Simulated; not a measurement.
# Structure of Li₅OsO₆

Li₅OsO₆ (space group C2/m, No. 12), with a = 4.946 Å, b = 8.569 Å, c = 4.910 Å and β = 109.8°. The picture shows the structure after relaxing cell and atoms with PBEsol with D3(BJ) dispersion.

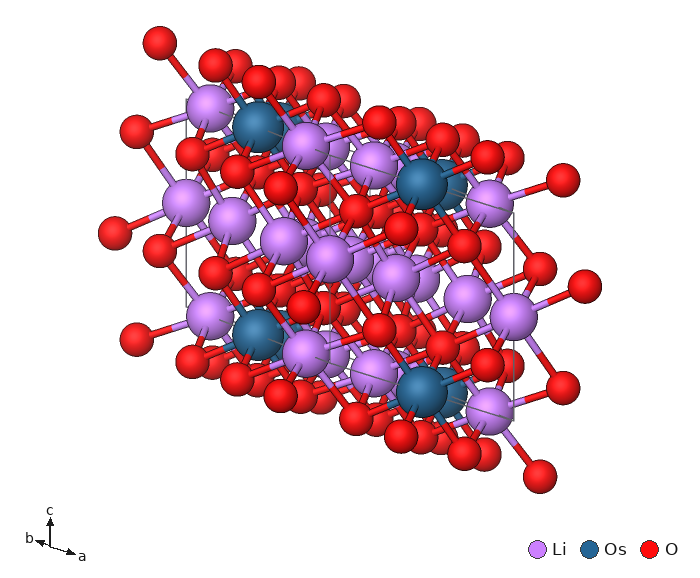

Atoms beyond the cell are drawn where they complete the neighbours of those inside.

Around each Li lie six O, at the corners of an octahedron, 2.01–2.16 Å away. Each Os has six O neighbours, 1.87–1.89 Å away, at the corners of an octahedron. The LiO₆ octahedra share edges and corners with one another. No two OsO₆ octahedra have an atom in common. Each O is bound to five Li and one Os. The bonds link all atoms into one three-dimensional net.

The conventional cell holds 2 formula units in 195.8 Å³, which makes a density of 5.44 g/cm³.

The run (cell relaxation, PBEsol+D3(BJ), spin-polarised, Li5OsO6, 12 atoms, k-mesh 8×8×6, cutoff 420 eV) took 94 s on 8 threads of Arm Neoverse V2, shared host.
